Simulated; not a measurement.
**AlBH (quartet): PBE, BLYP, r2SCAN, B97M-V, PBE0, B3LYP over vertical spin and charge gaps, def2-QZVPP**

How well do these functionals follow the top wave-function level for AlBH (quartet) over vertical spin and charge gaps?

Program: an electronic-structure code, Gaussian basis. Level of theory: def2-QZVPP, all electrons in the functionals. These are calculated values, not measurements.

To be run: PBE, BLYP, r2SCAN, B97M-V, PBE0, B3LYP, at charge 0, quartet; charge 0, doublet; charge 0, sextet; charge 1, triplet; charge 1, quintet.

### 1 The geometry

The geometry is a PBE0/def2-TZVP stationary point (not a proven minimum).

3 atoms, charge 0, spin multiplicity 4.

Atoms are counted from 1 here; the program's logs count them from 0.

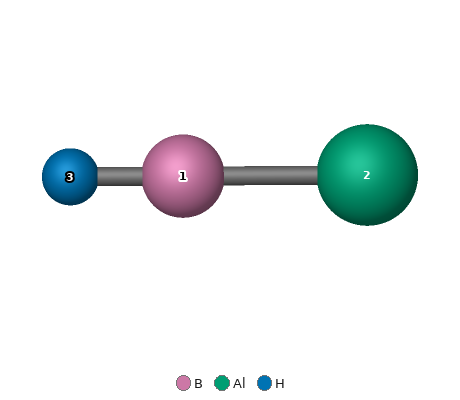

The structure; boron pink, aluminium teal, hydrogen blue; atoms are numbered from 1 in the order of the file.

No dispersion term is added; B97M-V holds VV10 nonlocal correlation. B3LYP takes the VWN-RPA correlation.

The geometry shown and the zero of energy belong to the point charge 0, quartet. The yardstick, UCCSD(T), and other wave-function levels (R restricted, U unrestricted, valence and pair active spaces) come from earlier runs.

### 2 PBE, charge 0, quartet

in.yaml reads:

```yaml
crystal:
  periodic: [false, false, false]
  atoms:
    - {symbol: B, position_ang: [0.000000, 0.000000, 0.251900]}
    - {symbol: Al, position_ang: [0.000000, 0.000000, -1.688900]}
    - {symbol: H, position_ang: [0.000000, 0.000000, 1.437000]}
basis:
  gaussian: {orbitals: "def2-QZVPP.json"}
magnetization: {spin_polarized: true, initial_magnetization: 3}
hamiltonian: {xc: {name: PBE}}
output: {orbitals: {seedname: orbitals}}
```

Started as:

```
$ dft run in.yaml --threads 1 --pin off --events-out ev --progress --plain --max-ram 2393MiB
```

Output, shortened:

```text
Functional definition: PBE
  name "PBE"
  cite "Perdew, Burke & Ernzerhof, Phys. Rev. Lett. 77, 3865 (1996) doi:10.1103/PhysRevLett.77.3865"
  parent pbe
[...]
605 factors; their error is unknown
[...]
mean field -7280.99498054 eV, -267.5716302991 hartree, gradient 6.5e-5 eV, S^2 3.753409; 0 other end points of the search recorded, 0 dependent functions left out
reference -7280.99502809 eV, -267.5716320468 hartree; 11, 8 occupied and 146, 149 virtual orbitals, 605 factors
Total energy: -7280.99502809 eV, -267.5716320468 hartree
```

Wall time 2.7 s (1 thread of Arm Neoverse V2, shared host).

From the report: ⟨S²⟩ of the determinant 3.753 (pure quartet: 3.75).

### 3 PBE, charge 0, doublet

Edit in.yaml of step 2 so:

```diff
@@ -8,3 +8,3 @@
   gaussian: {orbitals: "def2-QZVPP.json"}
-magnetization: {spin_polarized: true, initial_magnetization: 3}
+magnetization: {spin_polarized: true, initial_magnetization: 1}
 hamiltonian: {xc: {name: PBE}}
```

The command is unchanged.

Output, shortened:

```text
Functional definition: PBE
  name "PBE"
  cite "Perdew, Burke & Ernzerhof, Phys. Rev. Lett. 77, 3865 (1996) doi:10.1103/PhysRevLett.77.3865"
  parent pbe
[...]
605 factors; their error is unknown
[...]
mean field -7280.83733766 eV, -267.5658370301 hartree, gradient 2.1e-5 eV, S^2 1.453227; 18 other end points of the search recorded, 0 dependent functions left out
reference -7280.83738062 eV, -267.5658386091 hartree; 10, 9 occupied and 147, 148 virtual orbitals, 605 factors
Total energy: -7280.83738062 eV, -267.5658386091 hartree
```

Run time: 31 s. Hardware: 1 thread of Arm Neoverse V2, shared host; peak memory 0.27 GiB.

From the report: ⟨S²⟩ of the determinant 1.453 (pure doublet: 0.75). The determinant is far from a pure spin state, so its energy mixes those of several spin states (harmless only where they are near-degenerate, as at dissociation).

From charge 0, quartet: +3.6 kcal/mol.

### 4 PBE, charge 0, sextet

Edit in.yaml of step 3 so:

```diff
@@ -8,3 +8,3 @@
   gaussian: {orbitals: "def2-QZVPP.json"}
-magnetization: {spin_polarized: true, initial_magnetization: 1}
+magnetization: {spin_polarized: true, initial_magnetization: 5}
 hamiltonian: {xc: {name: PBE}}
```

Launched as before.

Output, shortened:

```text
Functional definition: PBE
  name "PBE"
  cite "Perdew, Burke & Ernzerhof, Phys. Rev. Lett. 77, 3865 (1996) doi:10.1103/PhysRevLett.77.3865"
  parent pbe
[...]
605 factors; their error is unknown
[...]
mean field -7274.70209416 eV, -267.3403709901 hartree, gradient 2.9e-5 eV, S^2 8.751619; 2 other end points of the search recorded, 0 dependent functions left out
reference -7274.70214055 eV, -267.3403726950 hartree; 12, 7 occupied and 145, 150 virtual orbitals, 605 factors
Total energy: -7274.70214055 eV, -267.3403726950 hartree
```

It took 6.5 s on 1 thread of Arm Neoverse V2, shared host.

From the report: ⟨S²⟩ of the determinant 8.752 (pure sextet: 8.75).

From charge 0, quartet: +145.1 kcal/mol.

### 5 PBE, charge 1, triplet

Edit in.yaml of step 4 so:

```diff
@@ -8,3 +8,4 @@
   gaussian: {orbitals: "def2-QZVPP.json"}
-magnetization: {spin_polarized: true, initial_magnetization: 5}
+total_charge: 1
+magnetization: {spin_polarized: true, initial_magnetization: 2}
 hamiltonian: {xc: {name: PBE}}
```

Launched as before.

Output, shortened:

```text
Functional definition: PBE
  name "PBE"
  cite "Perdew, Burke & Ernzerhof, Phys. Rev. Lett. 77, 3865 (1996) doi:10.1103/PhysRevLett.77.3865"
  parent pbe
[...]
605 factors; their error is unknown
[...]
mean field -7273.10334425 eV, -267.2816180148 hartree, gradient 2.5e-5 eV, S^2 2.003299; 5 other end points of the search recorded, 0 dependent functions left out
reference -7273.10339048 eV, -267.2816197136 hartree; 10, 8 occupied and 147, 149 virtual orbitals, 605 factors
Total energy: -7273.10339048 eV, -267.2816197136 hartree
```

It took 11 s on 1 thread of Arm Neoverse V2, shared host.

From the report: ⟨S²⟩ of the determinant 2.003 (pure triplet: 2.00).

From charge 0, quartet: +182.0 kcal/mol.

### 6 PBE, charge 1, quintet

Edit in.yaml of step 5 so:

```diff
@@ -9,3 +9,3 @@
 total_charge: 1
-magnetization: {spin_polarized: true, initial_magnetization: 2}
+magnetization: {spin_polarized: true, initial_magnetization: 4}
 hamiltonian: {xc: {name: PBE}}
```

The command is unchanged.

Output, shortened:

```text
Functional definition: PBE
  name "PBE"
  cite "Perdew, Burke & Ernzerhof, Phys. Rev. Lett. 77, 3865 (1996) doi:10.1103/PhysRevLett.77.3865"
  parent pbe
[...]
605 factors; their error is unknown
[...]
mean field -7269.33044673 eV, -267.1429665881 hartree, gradient 7.8e-6 eV, S^2 6.001035; 0 other end points of the search recorded, 0 dependent functions left out
reference -7269.33049501 eV, -267.1429683626 hartree; 11, 7 occupied and 146, 150 virtual orbitals, 605 factors
Total energy: -7269.33049501 eV, -267.1429683626 hartree
```

It took 3.4 s on 1 thread of Arm Neoverse V2, shared host.

From the report: ⟨S²⟩ of the determinant 6.001 (pure quintet: 6.00).

From charge 0, quartet: +269.0 kcal/mol.

### 7 BLYP, charge 0, quartet

in.yaml reads:

```yaml
crystal:
  periodic: [false, false, false]
  atoms:
    - {symbol: B, position_ang: [0.000000, 0.000000, 0.251900]}
    - {symbol: Al, position_ang: [0.000000, 0.000000, -1.688900]}
    - {symbol: H, position_ang: [0.000000, 0.000000, 1.437000]}
basis:
  gaussian: {orbitals: "def2-QZVPP.json"}
magnetization: {spin_polarized: true, initial_magnetization: 3}
hamiltonian: {xc: {name: BLYP}}
```

The command is unchanged.

Output, shortened:

```text
Functional definition: BLYP
  name "BLYP"
  cite "Becke, Phys. Rev. A 38, 3098 (1988) doi:10.1103/PhysRevA.38.3098"
  cite "Lee, Yang & Parr, Phys. Rev. B 37, 785 (1988) doi:10.1103/PhysRevB.37.785"
[...]
605 factors; their error is unknown
[...]
mean field -7285.60860633 eV, -267.7411779199 hartree, gradient 1.4e-5 eV, S^2 3.752800; 0 other end points of the search recorded, 0 dependent functions left out
reference -7285.60888048 eV, -267.7411879947 hartree; 11, 8 occupied and 146, 149 virtual orbitals, 605 factors
Total energy: -7285.60888048 eV, -267.7411879947 hartree
```

Wall time 3 s (1 thread of Arm Neoverse V2, shared host).

From the report: ⟨S²⟩ of the determinant 3.753 (pure quartet: 3.75).

### 8 BLYP, charge 0, doublet

Edit in.yaml of step 7 so:

```diff
@@ -8,3 +8,3 @@
   gaussian: {orbitals: "def2-QZVPP.json"}
-magnetization: {spin_polarized: true, initial_magnetization: 3}
+magnetization: {spin_polarized: true, initial_magnetization: 1}
 hamiltonian: {xc: {name: BLYP}}
```

Launched as before.

Output, shortened:

```text
Functional definition: BLYP
  name "BLYP"
  cite "Becke, Phys. Rev. A 38, 3098 (1988) doi:10.1103/PhysRevA.38.3098"
  cite "Lee, Yang & Parr, Phys. Rev. B 37, 785 (1988) doi:10.1103/PhysRevB.37.785"
[...]
605 factors; their error is unknown
[...]
mean field -7285.66051396 eV, -267.7430854899 hartree, gradient 1.3e-5 eV, S^2 1.336684; 20 other end points of the search recorded, 0 dependent functions left out
reference -7285.66078611 eV, -267.7430954912 hartree; 10, 9 occupied and 147, 148 virtual orbitals, 605 factors
Total energy: -7285.66078611 eV, -267.7430954912 hartree
```

Run time: 34 s. Hardware: 1 thread of Arm Neoverse V2, shared host; peak memory 0.27 GiB.

From the report: ⟨S²⟩ of the determinant 1.337 (pure doublet: 0.75). The determinant is far from a pure spin state, so its energy mixes those of several spin states (harmless only where they are near-degenerate, as at dissociation).

From charge 0, quartet: -1.2 kcal/mol.

### 9 BLYP, charge 0, sextet

Edit in.yaml of step 8 so:

```diff
@@ -8,3 +8,3 @@
   gaussian: {orbitals: "def2-QZVPP.json"}
-magnetization: {spin_polarized: true, initial_magnetization: 1}
+magnetization: {spin_polarized: true, initial_magnetization: 5}
 hamiltonian: {xc: {name: BLYP}}
```

The command is unchanged.

Output, shortened:

```text
Functional definition: BLYP
  name "BLYP"
  cite "Becke, Phys. Rev. A 38, 3098 (1988) doi:10.1103/PhysRevA.38.3098"
  cite "Lee, Yang & Parr, Phys. Rev. B 37, 785 (1988) doi:10.1103/PhysRevB.37.785"
[...]
605 factors; their error is unknown
[...]
mean field -7279.00600323 eV, -267.4985367313 hartree, gradient 5.8e-5 eV, S^2 8.751524; 2 other end points of the search recorded, 0 dependent functions left out
reference -7279.00627747 eV, -267.4985468094 hartree; 12, 7 occupied and 145, 150 virtual orbitals, 605 factors
Total energy: -7279.00627747 eV, -267.4985468094 hartree
```

Wall time 7 s (1 thread of Arm Neoverse V2, shared host).

From the report: ⟨S²⟩ of the determinant 8.752 (pure sextet: 8.75).

From charge 0, quartet: +152.3 kcal/mol.

### 10 BLYP, charge 1, triplet

Edit in.yaml of step 9 so:

```diff
@@ -8,3 +8,4 @@
   gaussian: {orbitals: "def2-QZVPP.json"}
-magnetization: {spin_polarized: true, initial_magnetization: 5}
+total_charge: 1
+magnetization: {spin_polarized: true, initial_magnetization: 2}
 hamiltonian: {xc: {name: BLYP}}
```

The command is unchanged.

Output, shortened:

```text
Functional definition: BLYP
  name "BLYP"
  cite "Becke, Phys. Rev. A 38, 3098 (1988) doi:10.1103/PhysRevA.38.3098"
  cite "Lee, Yang & Parr, Phys. Rev. B 37, 785 (1988) doi:10.1103/PhysRevB.37.785"
[...]
605 factors; their error is unknown
[...]
mean field -7278.04379416 eV, -267.4631762001 hartree, gradient 3.3e-5 eV, S^2 2.002950; 5 other end points of the search recorded, 0 dependent functions left out
reference -7278.04407594 eV, -267.4631865553 hartree; 10, 8 occupied and 147, 149 virtual orbitals, 605 factors
Total energy: -7278.04407594 eV, -267.4631865553 hartree
```

Run time: 12 s. Hardware: 1 thread of Arm Neoverse V2, shared host.

From the report: ⟨S²⟩ of the determinant 2.003 (pure triplet: 2.00).

From charge 0, quartet: +174.4 kcal/mol.

### 11 BLYP, charge 1, quintet

Edit in.yaml of step 10 so:

```diff
@@ -9,3 +9,3 @@
 total_charge: 1
-magnetization: {spin_polarized: true, initial_magnetization: 2}
+magnetization: {spin_polarized: true, initial_magnetization: 4}
 hamiltonian: {xc: {name: BLYP}}
```

Same command.

Output, shortened:

```text
Functional definition: BLYP
  name "BLYP"
  cite "Becke, Phys. Rev. A 38, 3098 (1988) doi:10.1103/PhysRevA.38.3098"
  cite "Lee, Yang & Parr, Phys. Rev. B 37, 785 (1988) doi:10.1103/PhysRevB.37.785"
[...]
605 factors; their error is unknown
[...]
mean field -7273.93244468 eV, -267.3120868936 hartree, gradient 1.2e-5 eV, S^2 6.001281; 0 other end points of the search recorded, 0 dependent functions left out
reference -7273.93272666 eV, -267.3120972561 hartree; 11, 7 occupied and 146, 150 virtual orbitals, 605 factors
Total energy: -7273.93272666 eV, -267.3120972561 hartree
```

Run time: 3.4 s. Hardware: 1 thread of Arm Neoverse V2, shared host.

From the report: ⟨S²⟩ of the determinant 6.001 (pure quintet: 6.00).

From charge 0, quartet: +269.3 kcal/mol.

### 12 r2SCAN, charge 0, quartet

Edit in.yaml of step 11 so:

```diff
@@ -8,4 +8,3 @@
   gaussian: {orbitals: "def2-QZVPP.json"}
-total_charge: 1
-magnetization: {spin_polarized: true, initial_magnetization: 4}
-hamiltonian: {xc: {name: BLYP}}
+magnetization: {spin_polarized: true, initial_magnetization: 3}
+hamiltonian: {xc: {name: r2SCAN}}
```

Launched as before.

Output, shortened:

```text
Functional definition: r2SCAN
  name "r2SCAN"
  cite "Furness, Kaplan, Ning, Perdew & Sun, J. Phys. Chem. Lett. 11, 8208 (2020) doi:10.1021/acs.jpclett.0c02405"
  cite "Furness, Kaplan, Ning, Perdew & Sun, J. Phys. Chem. Lett. 11, 9248 (2020) doi:10.1021/acs.jpclett.0c03077"
  parent r2scan
[...]
605 factors; their error is unknown
[...]
mean field -7284.68755726 eV, -267.7073299908 hartree, gradient 6.6e-5 eV, S^2 3.757025; 0 other end points of the search recorded, 0 dependent functions left out
reference -7284.68757979 eV, -267.7073308188 hartree; 11, 8 occupied and 146, 149 virtual orbitals, 605 factors
Total energy: -7284.68757979 eV, -267.7073308188 hartree
```

It took 7 s on 1 thread of Arm Neoverse V2, shared host; peak memory 0.25 GiB.

From the report: ⟨S²⟩ of the determinant 3.757 (pure quartet: 3.75).

### 13 r2SCAN, charge 0, doublet

Edit in.yaml of step 12 so:

```diff
@@ -8,3 +8,3 @@
   gaussian: {orbitals: "def2-QZVPP.json"}
-magnetization: {spin_polarized: true, initial_magnetization: 3}
+magnetization: {spin_polarized: true, initial_magnetization: 1}
 hamiltonian: {xc: {name: r2SCAN}}
```

The command is unchanged.

Output, shortened:

```text
Functional definition: r2SCAN
  name "r2SCAN"
  cite "Furness, Kaplan, Ning, Perdew & Sun, J. Phys. Chem. Lett. 11, 8208 (2020) doi:10.1021/acs.jpclett.0c02405"
  cite "Furness, Kaplan, Ning, Perdew & Sun, J. Phys. Chem. Lett. 11, 9248 (2020) doi:10.1021/acs.jpclett.0c03077"
  parent r2scan
[...]
605 factors; their error is unknown
[...]
mean field -7284.52508350 eV, -267.7013591900 hartree, gradient 4.9e-6 eV, S^2 1.564940; 19 other end points of the search recorded, 0 dependent functions left out
reference -7284.52510544 eV, -267.7013599966 hartree; 10, 9 occupied and 147, 148 virtual orbitals, 605 factors
Total energy: -7284.52510544 eV, -267.7013599966 hartree
```

It took 71 s on 1 thread of Arm Neoverse V2, shared host; peak memory 0.35 GiB.

From the report: ⟨S²⟩ of the determinant 1.565 (pure doublet: 0.75). The determinant is far from a pure spin state, so its energy mixes those of several spin states (harmless only where they are near-degenerate, as at dissociation).

From charge 0, quartet: +3.7 kcal/mol.

### 14 r2SCAN, charge 0, sextet

Edit in.yaml of step 13 so:

```diff
@@ -8,3 +8,3 @@
   gaussian: {orbitals: "def2-QZVPP.json"}
-magnetization: {spin_polarized: true, initial_magnetization: 1}
+magnetization: {spin_polarized: true, initial_magnetization: 5}
 hamiltonian: {xc: {name: r2SCAN}}
```

The command is unchanged.

Output, shortened:

```text
Functional definition: r2SCAN
  name "r2SCAN"
  cite "Furness, Kaplan, Ning, Perdew & Sun, J. Phys. Chem. Lett. 11, 8208 (2020) doi:10.1021/acs.jpclett.0c02405"
  cite "Furness, Kaplan, Ning, Perdew & Sun, J. Phys. Chem. Lett. 11, 9248 (2020) doi:10.1021/acs.jpclett.0c03077"
  parent r2scan
[...]
605 factors; their error is unknown
[...]
mean field -7278.73570835 eV, -267.4886035777 hartree, gradient 3.8e-5 eV, S^2 8.752677; 1 other end points of the search recorded, 0 dependent functions left out
reference -7278.73573092 eV, -267.4886044071 hartree; 12, 7 occupied and 145, 150 virtual orbitals, 605 factors
Total energy: -7278.73573092 eV, -267.4886044071 hartree
```

Run time: 9 s. Hardware: 1 thread of Arm Neoverse V2, shared host.

From the report: ⟨S²⟩ of the determinant 8.753 (pure sextet: 8.75).

From charge 0, quartet: +137.3 kcal/mol.

### 15 r2SCAN, charge 1, triplet

Edit in.yaml of step 14 so:

```diff
@@ -8,3 +8,4 @@
   gaussian: {orbitals: "def2-QZVPP.json"}
-magnetization: {spin_polarized: true, initial_magnetization: 5}
+total_charge: 1
+magnetization: {spin_polarized: true, initial_magnetization: 2}
 hamiltonian: {xc: {name: r2SCAN}}
```

The command is unchanged.

Output, shortened:

```text
Functional definition: r2SCAN
  name "r2SCAN"
  cite "Furness, Kaplan, Ning, Perdew & Sun, J. Phys. Chem. Lett. 11, 8208 (2020) doi:10.1021/acs.jpclett.0c02405"
  cite "Furness, Kaplan, Ning, Perdew & Sun, J. Phys. Chem. Lett. 11, 9248 (2020) doi:10.1021/acs.jpclett.0c03077"
  parent r2scan
[...]
605 factors; their error is unknown
[...]
mean field -7276.79898608 eV, -267.4174303469 hartree, gradient 3.8e-5 eV, S^2 2.007902; 6 other end points of the search recorded, 0 dependent functions left out
reference -7276.79900244 eV, -267.4174309482 hartree; 10, 8 occupied and 147, 149 virtual orbitals, 605 factors
Total energy: -7276.79900244 eV, -267.4174309482 hartree
```

It took 27 s on 1 thread of Arm Neoverse V2, shared host; peak memory 0.27 GiB.

From the report: ⟨S²⟩ of the determinant 2.008 (pure triplet: 2.00).

From charge 0, quartet: +181.9 kcal/mol.

### 16 r2SCAN, charge 1, quintet

Edit in.yaml of step 15 so:

```diff
@@ -9,3 +9,3 @@
 total_charge: 1
-magnetization: {spin_polarized: true, initial_magnetization: 2}
+magnetization: {spin_polarized: true, initial_magnetization: 4}
 hamiltonian: {xc: {name: r2SCAN}}
```

Launched as before.

Output, shortened:

```text
Functional definition: r2SCAN
  name "r2SCAN"
  cite "Furness, Kaplan, Ning, Perdew & Sun, J. Phys. Chem. Lett. 11, 8208 (2020) doi:10.1021/acs.jpclett.0c02405"
  cite "Furness, Kaplan, Ning, Perdew & Sun, J. Phys. Chem. Lett. 11, 9248 (2020) doi:10.1021/acs.jpclett.0c03077"
  parent r2scan
[...]
605 factors; their error is unknown
[...]
mean field -7273.28536014 eV, -267.2883069752 hartree, gradient 8.5e-6 eV, S^2 6.001529; 0 other end points of the search recorded, 0 dependent functions left out
reference -7273.28537611 eV, -267.2883075620 hartree; 11, 7 occupied and 146, 150 virtual orbitals, 605 factors
Total energy: -7273.28537611 eV, -267.2883075620 hartree
```

Wall time 6.5 s (1 thread of Arm Neoverse V2, shared host).

From the report: ⟨S²⟩ of the determinant 6.002 (pure quintet: 6.00).

From charge 0, quartet: +262.9 kcal/mol.

### 17 B97M-V, charge 0, quartet

Edit in.yaml of step 16 so:

```diff
@@ -8,4 +8,3 @@
   gaussian: {orbitals: "def2-QZVPP.json"}
-total_charge: 1
-magnetization: {spin_polarized: true, initial_magnetization: 4}
-hamiltonian: {xc: {name: r2SCAN}}
+magnetization: {spin_polarized: true, initial_magnetization: 3}
+hamiltonian: {xc: {name: B97M-V}}
```

Launched as before.

Output, shortened:

```text
Functional definition: B97M-V
  name "B97M-V"
  cite "Mardirossian & Head-Gordon, J. Chem. Phys. 142, 074111 (2015) doi:10.1063/1.4907719"
  cite "Becke, J. Chem. Phys. 107, 8554 (1997) doi:10.1063/1.475007"
  cite "Vydrov & Van Voorhis, J. Chem. Phys. 133, 244103 (2010) doi:10.1063/1.3521275"
  # Of w^i u^j: cxij and so on, Table III.
[...]
  gx(w, u) = cx00 + cx01*u + cx02*u^2 + (cx10 + cx11*u)*w
[...]
  gos(w, u) = cos00 + cos01*u + cos03*u^3 + cos10*w + cos32*w^3*u^2
[...]
      + integral(e_c_pw_mod_opposite_spin*gos(b97_w_opposite, b97_u_opposite)) + vv10(b, c)
605 factors; their error is unknown
[...]
mean field -7284.49489322 eV, -267.7002497178 hartree, gradient 7.2e-5 eV, S^2 3.756233; 0 other end points of the search recorded, 0 dependent functions left out
reference -7284.49495983 eV, -267.7002521657 hartree; 11, 8 occupied and 146, 149 virtual orbitals, 605 factors
Total energy: -7284.49495983 eV, -267.7002521657 hartree
```

It took 11 s on 1 thread of Arm Neoverse V2, shared host.

From the report: ⟨S²⟩ of the determinant 3.756 (pure quartet: 3.75).

### 18 B97M-V, charge 0, doublet

Edit in.yaml of step 17 so:

```diff
@@ -8,3 +8,3 @@
   gaussian: {orbitals: "def2-QZVPP.json"}
-magnetization: {spin_polarized: true, initial_magnetization: 3}
+magnetization: {spin_polarized: true, initial_magnetization: 1}
 hamiltonian: {xc: {name: B97M-V}}
```

Launched as before.

Output, shortened:

```text
Functional definition: B97M-V
  name "B97M-V"
  cite "Mardirossian & Head-Gordon, J. Chem. Phys. 142, 074111 (2015) doi:10.1063/1.4907719"
  cite "Becke, J. Chem. Phys. 107, 8554 (1997) doi:10.1063/1.475007"
  cite "Vydrov & Van Voorhis, J. Chem. Phys. 133, 244103 (2010) doi:10.1063/1.3521275"
  # Of w^i u^j: cxij and so on, Table III.
[...]
  gx(w, u) = cx00 + cx01*u + cx02*u^2 + (cx10 + cx11*u)*w
[...]
  gos(w, u) = cos00 + cos01*u + cos03*u^3 + cos10*w + cos32*w^3*u^2
[...]
      + integral(e_c_pw_mod_opposite_spin*gos(b97_w_opposite, b97_u_opposite)) + vv10(b, c)
605 factors; their error is unknown
[...]
mean field -7284.32854320 eV, -267.6941364672 hartree, gradient 8.1e-6 eV, S^2 1.255513; 20 other end points of the search recorded, 0 dependent functions left out
reference -7284.32860453 eV, -267.6941387214 hartree; 10, 9 occupied and 147, 148 virtual orbitals, 605 factors
Total energy: -7284.32860453 eV, -267.6941387214 hartree
```

Wall time 1.9 min (1 thread of Arm Neoverse V2, shared host); peak memory 0.37 GiB.

From the report: ⟨S²⟩ of the determinant 1.256 (pure doublet: 0.75). The determinant is far from a pure spin state, so its energy mixes those of several spin states (harmless only where they are near-degenerate, as at dissociation).

From charge 0, quartet: +3.8 kcal/mol.

[end of part 1 of 2]
